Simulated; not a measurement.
## Mending a single-point calculation on LaGe₃Ru

System: LaGe₃Ru (I4mm, 25 atoms in the cell).
Method of the first run: DFT, PBEsol, plane waves, PAW, no spin polarisation.

The structure derives from a Materials Project entry. The run did not end well. Text and figures count atoms from 1; the logs count them from 0 in places.

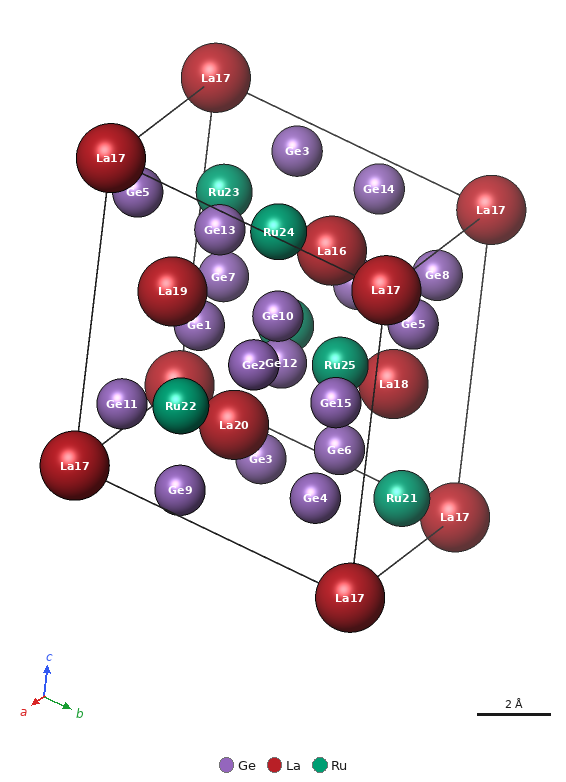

Figure 1. The structure as given in the input (spheres-only view of the cell of the calculation, seen slightly off an axis; atoms are numbered from 1 in the order of the input). An atom can appear more than once, as a periodic image.

### Input file, the first run
```yaml
crystal:
  lattice:
    - [-6.5899180039, -2.1966393346, 5.0442449095]
    - [-2.1966393346, 6.5899180039, -5.0442449095]
    - [2.1966393346, -6.5899180039, -5.0442449095]
  atoms:
    - { symbol: Ge, position: [0.4, 0.1756305909, 0.3756305909] }
    - { symbol: Ge, position: [0.0, 0.5756305909, 0.5756305909] }
    - { symbol: Ge, position: [0.2, 0.3756305909, 0.9756305909] }
    - { symbol: Ge, position: [0.8, 0.7756305909, 0.1756305909] }
    - { symbol: Ge, position: [0.6, 0.9756305909, 0.7756305909] }
    - { symbol: Ge, position: [0.5, 0.7403585904, 0.2403585904] }
    - { symbol: Ge, position: [0.1, 0.1403585904, 0.4403585904] }
    - { symbol: Ge, position: [0.3, 0.9403585904, 0.8403585904] }
    - { symbol: Ge, position: [0.9, 0.3403585904, 0.0403585904] }
    - { symbol: Ge, position: [0.7, 0.5403585904, 0.6403585904] }
    - { symbol: Ge, position: [0.7, 0.0403585904, 0.1403585904] }
    - { symbol: Ge, position: [0.3, 0.4403585904, 0.3403585904] }
    - { symbol: Ge, position: [0.5, 0.2403585904, 0.7403585904] }
    - { symbol: Ge, position: [0.1, 0.6403585904, 0.9403585904] }
    - { symbol: Ge, position: [0.9, 0.8403585904, 0.5403585904] }
    - { symbol: La, position: [0.4, 0.6010456389, 0.8010456389] }
    - { symbol: La, position: [1.0, 0.0010456389, 0.0010456389] }
    - { symbol: La, position: [0.2, 0.8010456389, 0.4010456389] }
    - { symbol: La, position: [0.8, 0.2010456389, 0.6010456389] }
    - { symbol: La, position: [0.6, 0.4010456389, 0.2010456389] }
    - { symbol: Ru, position: [0.4, 0.9416075794, 0.1416075794] }
    - { symbol: Ru, position: [1.0, 0.3416075794, 0.3416075794] }
    - { symbol: Ru, position: [0.2, 0.1416075794, 0.7416075794] }
    - { symbol: Ru, position: [0.8, 0.5416075794, 0.9416075794] }
    - { symbol: Ru, position: [0.6, 0.7416075794, 0.5416075794] }
basis:
  ecutwfc: 420
  xc_grid: 2
kpoints:
  mp_grid: { grid: [3, 3, 3], shift: [0.0, 0.0, 0.0] }
hamiltonian:
  xc: pbesol
scf:
  occupations: { method: gaussian, width: 0.05 }
  max_iter: 1
output:
  forces: true
  eigenvalues: true
  stress: true
```

Command:
```bash
dft run input.yaml --threads 8 --pin off --max-ram 14336MiB --backend cpu --events-out ev --progress --plain --runs-dir out
```

Hardware: 8 threads of Intel Xeon (Sapphire Rapids), 32 GiB of memory available, shared host.

### Output, shortened to warnings, some set-up lines, iterations and results (the first run)
```
Error: did not converge after 1 iterations: dr2 = 2.73e-1 (threshold 1.00e-7), under the density mixer `msr1`, which `scf.mixing.algorithm: auto` chose by the deck's other keys (type `scf.mixing.algorithm: msr1` to keep it); raise `scf.max_iter`, which need not help a stalled SCF, or adjust the mixing (`scf.mixing`) or, under a smearing, its width (`scf.occupations.width`, in either direction: …
Basis set: ecut = 420 eV, 9565 PW (Γ), exchange–correlation on 120×120×120 points (8 copies of the dense FFT grid, shifted against one another)
Symmetry: 20 space group operations
k-points: 6 of 27 (time reversal used)
Initial density: superposition of atomic densities (neutral atoms: chi_scale 0, normalization atom), corrected by the library's trained network
[...]
SCF iter   1: F=—  HF=-123708.064210 eV  |F-HF|=—  |Δ(HF+E_count)|=         —  Δρ=6.38e-3  dr2=2.73e-1  ethr=1.77e-3  ⟨swp⟩=7.3  Hψ=10856  notcnv=0
preconditioner: auto → Kerker (q_TF=auto, 2.576 Å⁻¹)  [metal: Δε(μ)=0.038 eV  Ē_g=17.348 eV  σ=0.050 eV  W_gap=0.41  n_scr=140 (ndim 8)  ℏωp=28.9 eV  f_vac=0.000  D(μ)=13.80/eV (n_scr^D=86)]
[...]
```

**What should be changed in this input?**

The input was spoiled on purpose: too few SCF iterations. The cap is below what the field needs. The run did not converge: “did not converge after 1 iterations: dr2 = 2.73e-1 (threshold 1.00e-7), under the density mixer `msr1`, which `scf.mixing.algorithm: auto` chose by the deck's other keys (type `scf.mixing.algorithm: msr1` to keep it) …” Its last values are not results.

A run of the same system that converges differs from this input as follows (lines with − go, lines with + come):
```diff
-  max_iter: 1
```

### Output, shortened to warnings, some set-up lines, iterations and results (the second run)
```
Basis set: ecut = 420 eV, 9565 PW (Γ), exchange–correlation on 120×120×120 points (8 copies of the dense FFT grid, shifted against one another)
Symmetry: 20 space group operations
k-points: 6 of 27 (time reversal used)
Initial density: superposition of atomic densities (neutral atoms: chi_scale 0, normalization atom), corrected by the library's trained network
[...]
SCF iter   1: F=—  HF=-123708.058827 eV  |F-HF|=—  |Δ(HF+E_count)|=         —  Δρ=6.30e-3  dr2=2.67e-1  ethr=1.77e-3  ⟨swp⟩=5.7  Hψ=3964  notcnv=0  defer=20
SCF iter   2: F=—  HF=-123708.034235 eV  |F-HF|=—  |Δ(HF+E_count)|=   2.46e-2  Δρ=2.57e-3  dr2=3.41e-2  ethr=7.75e-5  ⟨swp⟩=2.3  Hψ=2222  notcnv=0  defer=51
SCF iter   3: F=—  HF=-123708.032292 eV  |F-HF|=—  |Δ(HF+E_count)|=   1.94e-3  Δρ=8.61e-4  dr2=3.27e-3  ethr=9.87e-6  ⟨swp⟩=2.0  Hψ=1853  notcnv=0  defer=51
SCF iter   4: F=—  HF=-123708.032081 eV  |F-HF|=—  |Δ(HF+E_count)|=   2.11e-4  Δρ=3.65e-4  dr2=7.29e-4  ethr=9.49e-7  ⟨swp⟩=2.0  Hψ=1945  notcnv=0  defer=51
SCF iter   5: F=—  HF=-123708.031953 eV  |F-HF|=—  |Δ(HF+E_count)|=   1.28e-4  Δρ=8.03e-5  dr2=3.78e-5  ethr=2.11e-7  ⟨swp⟩=2.0  Hψ=1959  notcnv=0  defer=51
SCF iter   6: F=—  HF=-123708.032386 eV  |F-HF|=—  |Δ(HF+E_count)|=   4.32e-4  Δρ=1.82e-5  dr2=2.93e-6  ethr=1.09e-8  ⟨swp⟩=2.0  Hψ=2106  notcnv=0  defer=51
SCF iter   7: F=—  HF=-123708.032385 eV  |F-HF|=—  |Δ(HF+E_count)|=   4.91e-7  Δρ=5.47e-6  dr2=2.17e-7  ethr=8.50e-10  ⟨swp⟩=2.0  Hψ=2036  notcnv=0  defer=51
SCF iter   8: F=—  HF=-123708.032385 eV  |F-HF|=—  |Δ(HF+E_count)|=  6.55e-10  Δρ=3.08e-6  dr2=4.41e-8  ethr=2.90e-11  ⟨swp⟩=9.5  Hψ=5769  notcnv=0
SCF iter   9: F=-123708.032385 eV  HF=-123708.032385 eV  |F-HF|=4.60e-9  |Δ(HF+E_count)|=   5.20e-8  Δρ=9.93e-7  dr2=7.73e-9  ethr=1.28e-11  ⟨swp⟩=3.8  Hψ=3256  notcnv=0
SCF 1 converged in 9 iterations: F = -123708.032385 eV  dr2 = 7.73e-9
SCF converged after 9 iterations
Free energy (F): -123708.032385 eV
Harris-Foulkes:  -123708.032385 eV  (|F-HF|=4.60e-9)
Internal energy: -123708.015182 eV  (E = F + TS)
E sigma→0 (E₀):  -123708.023783 eV
Entropy (-TS):   -0.017203 eV (-0.688 meV/atom)
Fermi energy:    13.604902 eV
--- Per-component energies (eV) ---
  E_band       = -2172.835179
  E_kinetic    = 5234.378384
  E_local      = -45205.414386  (includes V_loc(G=0)·N_el)
  E_nonlocal   = 8513.476497
  E_hartree    = 19167.373394
  E_xc         = -2780.935875
  E_vxc        = -2923.188730  (∫ρ·V_xc dr)
  E_paw        = -73324.764957  (= ΣΔE_a)
  E_vpaw       = -6126.838127  (= ΣTr[D̂ρ^β])
  E_aug_tail   = 0.003115  (compensation charges beyond the density's cutoff)
  E_ewald      = -35328.014426
  E_core_change = 15.883071  (= ΣΔE_core)
  E_smearing   = -0.017203  (= −TS)
  E_closure    = 0.000000  (closes the sum)
  Σ components = -123708.032385   (vs F -123708.032385, Δ=0.00e0)
--- Forces (eV/Å), atoms counted from 1 ---
  atom   1  Ge    -0.00000000     0.00000000     0.00814199
  atom   2  Ge    -0.00000000     0.00000000     0.00814199
  atom   3  Ge    -0.00000000     0.00000000     0.00814199
  atom   4  Ge    -0.00000000     0.00000000     0.00814199
  atom   5  Ge    -0.00000000     0.00000000     0.00814199
  atom   6  Ge     0.00000000    -0.00000000    -0.00996496
  atom   7  Ge     0.00000000     0.00000000    -0.00996496
  atom   8  Ge     0.00000000    -0.00000000    -0.00996496
  atom   9  Ge     0.00000000     0.00000000    -0.00996496
  atom  10  Ge    -0.00000000     0.00000000    -0.00996496
  atom  11  Ge     0.00000000    -0.00000000    -0.00996496
  atom  12  Ge     0.00000000    -0.00000000    -0.00996496
  atom  13  Ge     0.00000000    -0.00000000    -0.00996496
  atom  14  Ge     0.00000000    -0.00000000    -0.00996496
  atom  15  Ge     0.00000000    -0.00000000    -0.00996496
  atom  16  La    -0.00000000     0.00000000    -0.01605858
  atom  17  La    -0.00000000     0.00000000    -0.01605858
  atom  18  La    -0.00000000     0.00000000    -0.01605858
  atom  19  La    -0.00000000     0.00000000    -0.01605858
  atom  20  La    -0.00000000    -0.00000000    -0.01605858
  atom  21  Ru    -0.00000000    -0.00000000     0.02786020
  atom  22  Ru     0.00000000    -0.00000000     0.02786020
  atom  23  Ru    -0.00000000    -0.00000000     0.02786020
  atom  24  Ru    -0.00000000    -0.00000000     0.02786020
  atom  25  Ru    -0.00000000    -0.00000000     0.02786020
  max |Σ_I F_I| component: 6.84e-5 eV/Å
--- Stress (GPa, compression-positive) ---
       -0.034027      -0.000000       0.000000
        0.000000      -0.034027      -0.000000
       -0.000000      -0.000000       0.174636
[...]
```

### The two runs side by side

| quantity | the first run | the second run |
| --- | --- | --- |
| outcome | not converged | converged |
| free energy per atom (eV) | – | −4948.3213 |
| gap on the mesh (eV) | – | 0.00 |
| pressure (GPa) | – | 0.04 |
| volume per atom (Å³) | – | 19.47 |
| largest force (eV/Å) | – | 0.028 |
| SCF iterations | – | 9 |
| irreducible k-points | – | 6 |
| plane waves at Γ | – | 9565 |
| wall time (shared host) | 4.5 s | 9.4 s |
